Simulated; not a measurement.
# Single-point calculation, with input and output: CuAu3

The run: single-point calculation of CuAu3 (Pm-3m, 4 atoms in the cell). Method and program: DFT PBE, scalar-relativistic, plane waves, PAW, no spin polarisation.

The structure derives from an entry of the Crystallography Open Database. Figures and captions count atoms from 1; the log counts them from 0 in places.

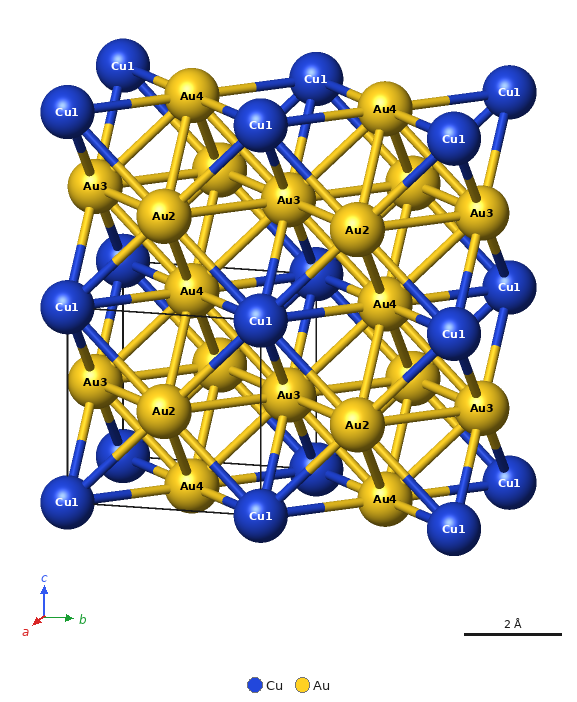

**Figure 1.** The structure as given in the input (ball-and-stick view of the cell of the calculation, repeated 1 × 2 × 2, seen slightly off an axis; atoms are numbered from 1 in the order of the input). Near neighbours in the crystal (not all of them lie inside the picture): Cu has 12 Au at 2.95 Å; Au has 8 Au at 2.95 Å and 4 Cu at 2.95 Å.

Input file
```yaml
crystal:
  lattice:
    - [4.1787202919, 0.0, 0.0]
    - [0.0, 4.1787202919, 0.0]
    - [0.0, 0.0, 4.1787202919]
  atoms:
    - { symbol: Cu, position: [0.0, 0.0, 0.0] }
    - { symbol: Au, position: [0.0, 0.5, 0.5] }
    - { symbol: Au, position: [0.5, 0.0, 0.5] }
    - { symbol: Au, position: [0.5, 0.5, 0.0] }
basis:
  ecutwfc: 420
kpoints:
  mp_grid: { grid: [10, 10, 10] }
hamiltonian:
  xc: pbe
scf:
  occupations: { method: gaussian, width: 0.1 }
output:
  forces: true
  stress: true
  eigenvalues: true
```

Run on 1 thread of an Arm (aarch64) CPU, shared host.

Run as:
```bash
dft run input.yaml --threads 1 --pin off --max-ram 2560MiB --backend cpu --events-out ev --progress --plain --runs-dir out
```

What the program printed
```
Engine: dft, aarch64-unknown-linux-gnu
Pseudopotentials: kind: paw
Pseudopotential: Cu, paw, valence charge 19, recommended cutoff 420 eV (normal), Cu.paw
Pseudopotential: Au, paw, valence charge 19, recommended cutoff 420 eV (normal), Au.paw
Functional definition: PBE
  parameter kappa = 0.804
  parameter beta = 0.06672455060314922
  exchange = pbe_x(kappa = kappa, mu = beta*pi^2/3)
  correlation = pbe_c(beta = beta)
Crystal: 4 atoms, lattice volume = 72.968 Å³
Basis set: ecut = 420 eV, 1365 PW (Γ), exchange–correlation on 60×60×60 points (8 copies of the dense FFT grid, shifted against one another)
Bands: 46, of which v1, the nominal top of the filled ones, is band 38 counted from 1 (37 counted from 0)
Symmetry: 48 space group operations
Space group: Pm-3m (ITA 221), of the structure as read, at distance tolerance 4.2e-5 Å
k-points: 56 of 1000
Non-local potential: Cu, projectors of the file, l = 0: 3, l = 1: 2, l = 2: 3, l = 3: 1
Non-local potential: Au, projectors of the file, l = 0: 3, l = 1: 2, l = 2: 2, l = 3: 1
PAW form: soft (Blöchl's): semilocal exchange-correlation on the pseudo side does not see the compensation charge
PAW one-centre angular grid: Cu, 590 points (default); XC on 64 Gauss nodes
PAW one-centre angular grid: Au, 590 points (default); XC on 64 Gauss nodes
Initial density: superposition of atomic densities (neutral atoms: chi_scale 0, normalization atom), corrected by the library's trained network
Initial wavefunctions: pseudopotential atomic-orbital guess
Functional: x = pbe(κ = 0.804, μ = 0.2195149727645171), c = pbe(β = 0.06672455060314922)
SCF iter   1: F=—  HF=-46073.009941 eV  |F-HF|=—  |Δ(HF+E_count)|=         —  Δρ=2.64e-3  dr2=5.31e-3  ethr=1.77e-3  ⟨swp⟩=6.1  Hψ=8596  notcnv=0  defer=39
preconditioner: auto → Resta (q_TF=auto, 2.747 Å⁻¹)  ε∞=10.2  [insulator: Δε(μ)=0.114 eV  Ē_g=9.496 eV  σ=0.100 eV  W_gap=0.58  n_scr=26 (ndim 8)  ℏωp=28.8 eV  f_vac=0.000  D(μ)=1.00/eV (n_scr^D=6)  ε∞_Penn≈10.2]
SCF iter   2: F=—  HF=-46073.011280 eV  |F-HF|=—  |Δ(HF+E_count)|=   1.34e-3  Δρ=1.04e-3  dr2=9.10e-4  ethr=6.99e-6  ⟨swp⟩=2.1  Hψ=4696  notcnv=0  defer=43
SCF iter   3: F=—  HF=-46073.011308 eV  |F-HF|=—  |Δ(HF+E_count)|=   2.80e-5  Δρ=4.38e-4  dr2=1.91e-4  ethr=1.20e-6  ⟨swp⟩=2.5  Hψ=4090  notcnv=0  defer=17
automatic band count: iteration 3 solves 45 bands in place of 46: the levels show a gap, and the empty bands left out lie too high to hold charge; the band table lists the bands solved (type scf.n_extra_bands for more)
SCF iter   4: F=—  HF=-46073.011298 eV  |F-HF|=—  |Δ(HF+E_count)|=   9.64e-6  Δρ=1.43e-4  dr2=1.04e-5  ethr=2.51e-7  ⟨swp⟩=2.0  Hψ=2760  notcnv=0  defer=17
SCF iter   5: F=—  HF=-46073.011322 eV  |F-HF|=—  |Δ(HF+E_count)|=   2.33e-5  Δρ=3.32e-5  dr2=5.61e-7  ethr=1.37e-8  ⟨swp⟩=2.2  Hψ=3826  notcnv=0  defer=17
SCF iter   6: F=-46073.011322 eV  HF=-46073.011322 eV  |F-HF|=1.63e-9  |Δ(HF+E_count)|=   3.77e-8  Δρ=6.72e-6  dr2=3.31e-8  ethr=1.32e-10  ⟨swp⟩=8.0  Hψ=10729  notcnv=0
SCF 1 converged in 6 iterations: F = -46073.011322 eV  dr2 = 3.31e-8
  greatest PAW one-centre occupation: 1.000 electrons in one spin orbital (limit 2), on the Au atom at site 1 (counted from 0), in its partial waves of l = 0
```

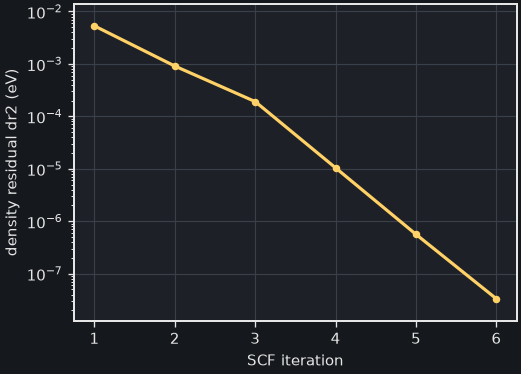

**Figure 2.** Convergence of the self-consistent field: density residual dr2 against the SCF iteration. The residual falls at every step.

```
SCF converged after 6 iterations
Free energy (F): -46073.011322 eV
Harris-Foulkes:  -46073.011322 eV  (|F-HF|=1.63e-9)
Internal energy: -46073.006061 eV  (E = F + TS)
E sigma→0 (E₀):  -46073.008691 eV
Entropy (-TS):   -0.005261 eV (-1.315 meV/atom)
Fermi energy:    16.357284 eV
--- Per-component energies (eV) ---
  E_band       = -1192.896007
  E_kinetic    = 2106.205798
  E_local      = -10234.254424  (includes V_loc(G=0)·N_el)
  E_nonlocal   = 621.898431
  E_hartree    = 4400.005722
  E_xc         = -768.439243
  E_vxc        = -934.208651  (∫ρ·V_xc dr)
  E_paw        = -30791.412878  (= ΣΔE_a)
  E_vpaw       = -1552.553655  (= ΣTr[D̂ρ^β])
  E_aug_tail   = 0.004433  (compensation charges beyond the density's cutoff)
  E_ewald      = -11407.013899
  E_smearing   = -0.005261  (= −TS)
  E_closure    = 0.000000  (closes the sum)
  Σ components = -46073.011322   (vs F -46073.011322, Δ=0.00e0)
--- Forces (eV/Å), atoms counted from 1 ---
  atom   1  Cu    -0.00000000     0.00000000    -0.00000000
  atom   2  Au     0.00000000     0.00000000     0.00000000
  atom   3  Au     0.00000000    -0.00000000    -0.00000000
  atom   4  Au     0.00000000     0.00000000    -0.00000000
  max |Σ_I F_I| component: 1.22e-28 eV/Å
--- Stress (GPa, compression-positive) ---
      -10.137057      -0.000000       0.000000
       -0.000000     -10.137057       0.000000
        0.000000       0.000000     -10.137057
  P = ⅓ Tr σ = -10.1371 GPa (-101.371 kbar)
--- Band table (eV; the first three rows and the last of 56) ---
  k-point 0: bands = ["-95.3354", "-88.7906", "-88.7824", "-88.7824", "-52.7314", "-52.7314", "-52.7314", "-40.2856", "-40.2856", "-40.2856", "-40.2097", "-40.2097", "-40.2097", "-40.1738", "-40.1738", "-40.1738", "7.8381", "10.1700", "10.8201", "10.8201", "10.8201", "10.9165", "10.9165", "12.8292", "12.8292", "12.8292", "13.7990", "13.7990", "14.5070", "14.8146", "14.8146", "14.8146", "14.9026", "14.9026", "15.0671", "15.0671", "15.0671", "17.7405", "17.7405", "17.7405", "21.2719", "21.2719", "22.0620", "25.7722", "25.7722"]
  k-point 1: bands = ["-95.3354", "-88.7904", "-88.7826", "-88.7824", "-52.7314", "-52.7314", "-52.7314", "-40.2841", "-40.2841", "-40.2830", "-40.2101", "-40.2101", "-40.2098", "-40.1766", "-40.1749", "-40.1749", "7.9426", "10.2283", "10.8460", "10.8699", "10.8699", "10.9311", "10.9896", "12.7929", "12.8390", "12.8390", "13.7380", "13.8093", "14.4451", "14.5872", "14.5872", "14.8147", "14.8695", "14.8849", "14.9913", "14.9913", "15.0671", "16.9637", "18.0772", "18.0772", "21.2544", "21.5871", "22.6086", "25.7016", "25.7401"]
  k-point 2: bands = ["-95.3355", "-88.7899", "-88.7831", "-88.7824", "-52.7315", "-52.7314", "-52.7314", "-40.2799", "-40.2799", "-40.2753", "-40.2113", "-40.2113", "-40.2100", "-40.1847", "-40.1779", "-40.1779", "8.2498", "10.3913", "10.9184", "10.9634", "11.0179", "11.0179", "11.1996", "12.6932", "12.8570", "12.8570", "13.5617", "13.8341", "14.0690", "14.0690", "14.2624", "14.7671", "14.8151", "14.8405", "14.8434", "14.8434", "15.0672", "15.6032", "18.8695", "18.8695", "21.2067", "21.4585", "24.4015", "25.2919", "25.2919"]
  k-point 55: bands = ["-95.3355", "-88.7851", "-88.7851", "-88.7851", "-52.7315", "-52.7315", "-52.7315", "-40.3288", "-40.2638", "-40.2638", "-40.2638", "-40.1893", "-40.1893", "-40.1711", "-40.1711", "-40.1711", "10.2935", "10.3431", "10.3431", "10.3431", "12.1263", "12.1263", "12.1263", "12.8031", "12.8031", "12.8031", "13.2163", "13.2163", "14.5386", "14.5386", "14.5386", "14.9031", "14.9031", "14.9031", "14.9371", "14.9371", "15.8959", "15.9363", "15.9363", "15.9363", "18.7118", "18.7118", "18.7118", "19.8119", "31.0366"]
```

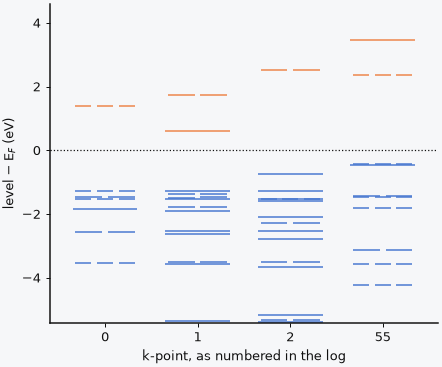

**Figure 3.** Kohn–Sham levels near the Fermi level (dotted) at the few k-points that the log prints; levels within 0.02 eV of each other stand side by side. The system is metallic on the full mesh.

Summary

```csv
quantity,value
outcome,converged
space group (tolerance 0.01 Å),Pm-3m (221)
electrons treated,76
free energy,−46073.0113 eV
Fermi energy,16.357 eV
gap on the k-point mesh,none (metallic)
pressure,−10.14 GPa
largest force (length of the vector),under 0.001 eV/Å
wall time,9.1 s
peak memory,0.41 GiB
```

Remarks

Spin–orbit coupling is left out, which matters for Au. The cell is under a tension of 10.1 GPa at this level, so it is not at its equilibrium volume.
